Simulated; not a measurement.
Single-point calculation of Cu (part 1 of 2)

The run: single-point calculation of Cu (slab, 12 atoms in the cell). Method and program: DFT PBE+D3(BJ), scalar-relativistic, plane waves, PAW, no spin polarisation.

The structure derives from an entry of the Crystallography Open Database. It belongs to a series of runs on one base structure; here: the slab at its places in the relaxed adsorbed structure. Figures and captions count atoms from 1; the log counts them from 0 in places.

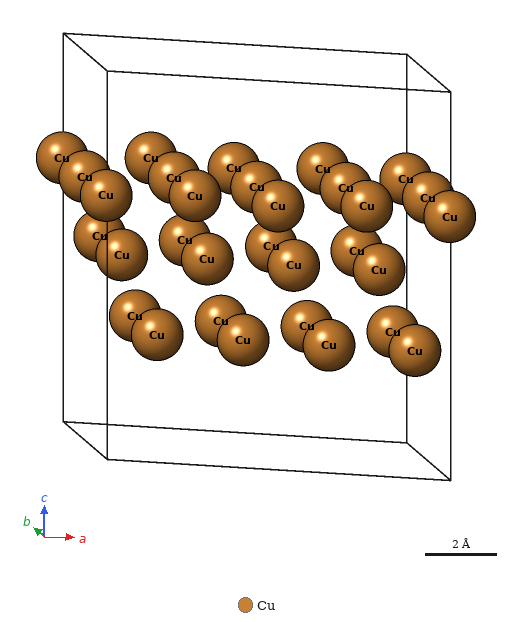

*The structure (spheres-only view of the 2 × 1 repeat of the cell, with the vacuum cut short, seen slightly off an axis). An atom can appear more than once, as a periodic image.*

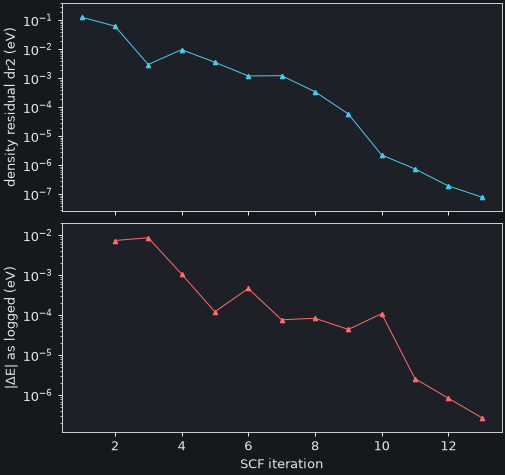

*Convergence of the self-consistent field: density residual dr2 and size of the energy change against the SCF iteration.*

The residual comes down, with one marked jump up, by a factor of about 3, at step 4.

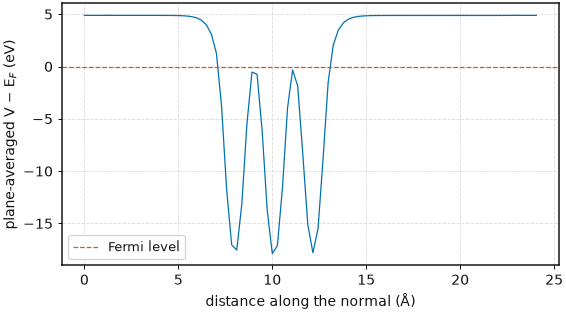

*Plane average of the electrostatic potential energy of an electron across the cell, from the Fermi level.*

The vacuum level lies 4.88 eV above the Fermi level.

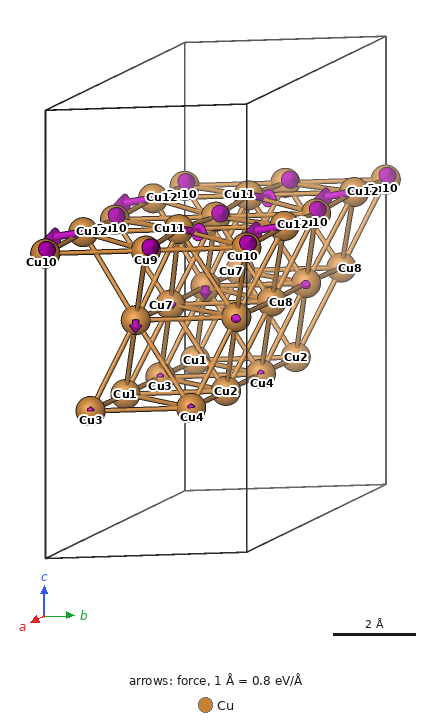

*Forces on the atoms as pink arrows (ball-and-stick view of the 2 × 1 repeat of the cell, with the vacuum cut short, seen slightly off an axis; atoms are numbered from 1 in the order of the input); the smallest are left out.*

The largest act on Cu11, Cu12 (0.96 eV/Å); Cu9 (0.85 eV/Å); Cu10 (0.54 eV/Å). The geometry is not a stationary point of this energy.

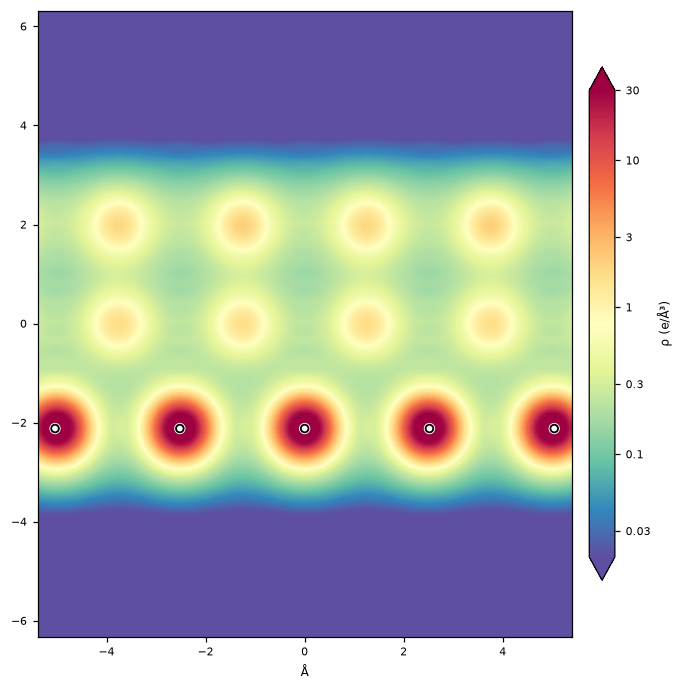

*Valence electron density on the (100) plane of the calculation cell, a cut from vacuum to vacuum. Circles mark the nuclei in the plane (Cu).*

Cu–Cu (2.52 Å): ρ at the midpoint is about 0.31 e/Å³. Cu–Cu (2.52 Å): ρ is about 0.31 e/Å³ halfway. The density dies away to nearly zero in the vacuum. The fields are those of the smooth PAW valence density.

The input that produced these results follows, with the program's output.

Input
```yaml
crystal:
  lattice:
    - [5.0393684366, 0.0, 0.0]
    - [-2.5196842183, 4.3642210851, 0.0]
    - [0.0, 0.0, 24.3237270985]
  atoms:
    - { symbol: Cu, position: [0.3333333333, 0.1666666667, 0.3288969641] }
    - { symbol: Cu, position: [0.3333333333, 0.6666666667, 0.3288969641] }
    - { symbol: Cu, position: [0.8333333333, 0.1666666667, 0.3288969641] }
    - { symbol: Cu, position: [0.8333333333, 0.6666666667, 0.3288969641] }
    - { symbol: Cu, position: [0.6680179657, 0.3339148631, 0.415646548] }
    - { symbol: Cu, position: [0.6662821191, 0.8330515994, 0.4156053474] }
    - { symbol: Cu, position: [0.1697178072, 0.3327363314, 0.4143207662] }
    - { symbol: Cu, position: [0.1696993715, 0.8367815281, 0.4143142024] }
    - { symbol: Cu, position: [-0.0032373813, 0.4982259338, 0.4978222215] }
    - { symbol: Cu, position: [-0.0074380826, -0.0038784433, 0.4978191251] }
    - { symbol: Cu, position: [0.5160046102, 0.495213611, 0.5030801254] }
    - { symbol: Cu, position: [0.5159709437, 0.0204407714, 0.5030670476] }
basis:
  ecutwfc: 420
kpoints:
  mp_grid: { grid: [4, 4, 1] }
hamiltonian:
  xc: pbe
  dispersion: d3bj
scf:
  occupations: { method: gaussian, width: 0.1 }
output:
  forces: true
  eigenvalues: true
  write_density: true
  volumetric_format: npy
efield:
  axis: 3
  dipole_correction: true
  ramp_width: 0.04
```

Launch command:
```bash
dft run input.yaml --threads 4 --pin off --max-ram 10240MiB --backend cpu --events-out ev --progress --plain --runs-dir out
```

Log
```
Engine: dft, aarch64-unknown-linux-gnu
Pseudopotentials: kind: paw
Pseudopotential: Cu, paw, valence charge 19, recommended cutoff 420 eV (normal), Cu.paw
Functional definition: PBE
  parameter kappa = 0.804
  parameter beta = 0.06672455060314922
  exchange = pbe_x(kappa = kappa, mu = beta*pi^2/3)
  correlation = pbe_c(beta = beta)
Crystal: 12 atoms, lattice volume = 534.950 Å³
Basis set: ecut = 420 eV, 10527 PW (Γ), exchange–correlation on 72×72×360 points (8 copies of the dense FFT grid, shifted against one another)
Bands: 137, of which v1, the nominal top of the filled ones, is band 114 counted from 1 (113 counted from 0)
Symmetry: 1 space group operations
Space group: P1 (ITA 1), of the structure as read, at distance tolerance 8.1e-5 Å
k-points: 10 of 16 (time reversal used)
Non-local potential: Cu, projectors of the file, l = 0: 3, l = 1: 2, l = 2: 3, l = 3: 1
PAW form: soft (Blöchl's): semilocal exchange-correlation on the pseudo side does not see the compensation charge
PAW one-centre angular grid: Cu, 590 points (default); XC on 64 Gauss nodes
Initial density: superposition of atomic densities (neutral atoms: chi_scale 0, normalization atom), corrected by the library's trained network
Initial wavefunctions: pseudopotential atomic-orbital guess
Functional: x = pbe(κ = 0.804, μ = 0.2195149727645171), c = pbe(β = 0.06672455060314922)
SCF iter   1: F=—  HF=-79502.810616 eV  |F-HF|=—  |Δ(HF+E_count)|=         —  Δρ=1.86e-3  dr2=1.29e-1  ethr=1.77e-3  p=0.002 e·Å  D=6.65e-4 V/Å  ΔV_dip=-0.02 eV  dr2_dipole=4.79e-5  V_vac-E_F(+/−)=4.73/4.74 eV  ⟨swp⟩=7.6  Hψ=5942  notcnv=0  defer=79
efield: sawtooth ramp at fractional position 0.8960 (placed from the atoms, in the widest stretch of the axis that holds none; the zero of the levels goes with the place), width 0.0400; the density the first Hamiltonian is built on has a dipole p = 0.002 e·Å; the dipole correction subtracts the counter field D = 6.65e-4 V/Å, which shifts the + side's vacuum level by -0.02 eV against the − side's; the planar-averaged density in the ramp window peaks in size at 1.7e-5 e/Å³
preconditioner: auto → LDOS  [metal: Δε(μ)=0.015 eV  Ē_g=7.864 eV  σ=0.100 eV  W_gap=0.09  n_scr=108 (ndim 8)  ℏωp=18.4 eV  f_vac=0.690  D(μ)=14.86/eV (n_scr^D=94)  β→1.0]
SCF iter   2: F=—  HF=-79502.818062 eV  |F-HF|=—  |Δ(HF+E_count)|=   7.45e-3  Δρ=3.45e-3  dr2=6.35e-2  ethr=5.64e-5  p=0.001 e·Å  D=3.47e-4 V/Å  ΔV_dip=-0.01 eV  dr2_dipole=3.65e-7  V_vac-E_F(+/−)=4.91/4.91 eV  ⟨swp⟩=2.3  Hψ=2634  notcnv=0  defer=150
SCF iter   3: F=—  HF=-79502.809316 eV  |F-HF|=—  |Δ(HF+E_count)|=   8.75e-3  Δρ=6.72e-4  dr2=3.00e-3  ethr=2.79e-5  p=0.001 e·Å  D=4.68e-4 V/Å  ΔV_dip=-0.01 eV  dr2_dipole=1.60e-5  V_vac-E_F(+/−)=4.85/4.86 eV  ⟨swp⟩=2.0  Hψ=1858  notcnv=0  defer=150
SCF iter   4: F=—  HF=-79502.810394 eV  |F-HF|=—  |Δ(HF+E_count)|=   1.08e-3  Δρ=1.23e-3  dr2=9.78e-3  ethr=1.32e-6  p=0.001 e·Å  D=3.93e-4 V/Å  ΔV_dip=-0.01 eV  dr2_dipole=9.75e-6  V_vac-E_F(+/−)=4.85/4.86 eV  ⟨swp⟩=2.7  Hψ=2810  notcnv=0  defer=150
SCF iter   5: F=—  HF=-79502.810271 eV  |F-HF|=—  |Δ(HF+E_count)|=   1.23e-4  Δρ=1.01e-3  dr2=3.59e-3  ethr=1.32e-6  p=0.001 e·Å  D=3.48e-4 V/Å  ΔV_dip=-0.01 eV  dr2_dipole=1.15e-6  V_vac-E_F(+/−)=4.89/4.89 eV  ⟨swp⟩=2.0  Hψ=1880  notcnv=0  defer=150
SCF iter   6: F=—  HF=-79502.809801 eV  |F-HF|=—  |Δ(HF+E_count)|=   4.70e-4  Δρ=4.66e-4  dr2=1.21e-3  ethr=1.32e-6  p=0.001 e·Å  D=3.52e-4 V/Å  ΔV_dip=-0.01 eV  dr2_dipole=2.96e-6  V_vac-E_F(+/−)=4.88/4.89 eV  ⟨swp⟩=2.0  Hψ=1694  notcnv=0  defer=150
SCF iter   7: F=—  HF=-79502.809878 eV  |F-HF|=—  |Δ(HF+E_count)|=   7.76e-5  Δρ=5.04e-4  dr2=1.24e-3  ethr=5.32e-7  p=0.001 e·Å  D=3.13e-4 V/Å  ΔV_dip=-0.01 eV  dr2_dipole=1.16e-6  V_vac-E_F(+/−)=4.88/4.89 eV  ⟨swp⟩=2.0  Hψ=1840  notcnv=0  defer=150
SCF iter   8: F=—  HF=-79502.809794 eV  |F-HF|=—  |Δ(HF+E_count)|=   8.46e-5  Δρ=3.07e-4  dr2=3.47e-4  ethr=5.32e-7  p=0.001 e·Å  D=3.65e-4 V/Å  ΔV_dip=-0.01 eV  dr2_dipole=4.40e-7  V_vac-E_F(+/−)=4.88/4.89 eV  ⟨swp⟩=2.3  Hψ=1705  notcnv=0  defer=150
SCF iter   9: F=—  HF=-79502.809749 eV  |F-HF|=—  |Δ(HF+E_count)|=   4.45e-5  Δρ=1.08e-4  dr2=5.95e-5  ethr=1.52e-7  p=0.001 e·Å  D=3.23e-4 V/Å  ΔV_dip=-0.01 eV  dr2_dipole=5.49e-8  V_vac-E_F(+/−)=4.89/4.89 eV  ⟨swp⟩=2.0  Hψ=1839  notcnv=0  defer=150
SCF iter  10: F=—  HF=-79502.809639 eV  |F-HF|=—  |Δ(HF+E_count)|=   1.10e-4  Δρ=2.17e-5  dr2=2.28e-6  ethr=2.61e-8  p=0.001 e·Å  D=3.45e-4 V/Å  ΔV_dip=-0.01 eV  dr2_dipole=9.36e-10  V_vac-E_F(+/−)=4.88/4.89 eV  ⟨swp⟩=2.1  Hψ=1889  notcnv=0  defer=148
SCF iter  11: F=—  HF=-79502.809642 eV  |F-HF|=—  |Δ(HF+E_count)|=   2.61e-6  Δρ=1.43e-5  dr2=7.53e-7  ethr=1.00e-9  p=0.001 e·Å  D=3.44e-4 V/Å  ΔV_dip=-0.01 eV  dr2_dipole=1.38e-9  V_vac-E_F(+/−)=4.88/4.89 eV  ⟨swp⟩=3.0  Hψ=2689  notcnv=0  defer=148
SCF iter  12: F=—  HF=-79502.809642 eV  |F-HF|=—  |Δ(HF+E_count)|=   8.45e-7  Δρ=7.13e-6  dr2=1.95e-7  ethr=3.30e-10  p=0.001 e·Å  D=3.45e-4 V/Å  ΔV_dip=-0.01 eV  dr2_dipole=2.08e-9  V_vac-E_F(+/−)=4.88/4.89 eV  ⟨swp⟩=2.0  Hψ=1884  notcnv=0  defer=148
SCF iter  13: F=-79502.809643 eV  HF=-79502.809643 eV  |F-HF|=1.83e-7  |Δ(HF+E_count)|=   2.77e-7  Δρ=3.99e-6  dr2=8.07e-8  ethr=4.39e-11  p=0.001 e·Å  D=3.45e-4 V/Å  ΔV_dip=-0.01 eV  dr2_dipole=1.81e-9  V_vac-E_F(+/−)=4.88/4.89 eV  ⟨swp⟩=17.4  Hψ=7523  notcnv=0
SCF 1 converged in 13 iterations: F = -79502.809643 eV  dr2 = 8.07e-8
  greatest PAW one-centre occupation: 1.000 electrons in one spin orbital (limit 2), on the Cu atom at site 10 (counted from 0), in its partial waves of l = 0
SCF converged after 13 iterations
Free energy (F): -79502.809643 eV
Harris-Foulkes:  -79502.809643 eV  (|F-HF|=1.83e-7)
Internal energy: -79502.726555 eV  (E = F + TS)
E sigma→0 (E₀):  -79502.768099 eV
Entropy (-TS):   -0.083088 eV (-6.924 meV/atom)
Fermi energy:    0.902217 eV
Dipole field:    D = 0.000310 V/Å  (p = 0.000917 e·Å, saw-weighted, corrected)
Work function:   Φ+ = 4.8812 eV   Φ− = 4.8888 eV
Levels:          The Fermi level and band energies are counted from a zero that moves with the ramp; work functions are not
```

Cost: the PBE+D3(BJ) single point behind this (12 atoms in its input) needed 25 s of wall time on 4 threads of Arm Neoverse V1, with a peak memory of 1.7 GiB. The host was shared, so the time is rough. The program was a development build.
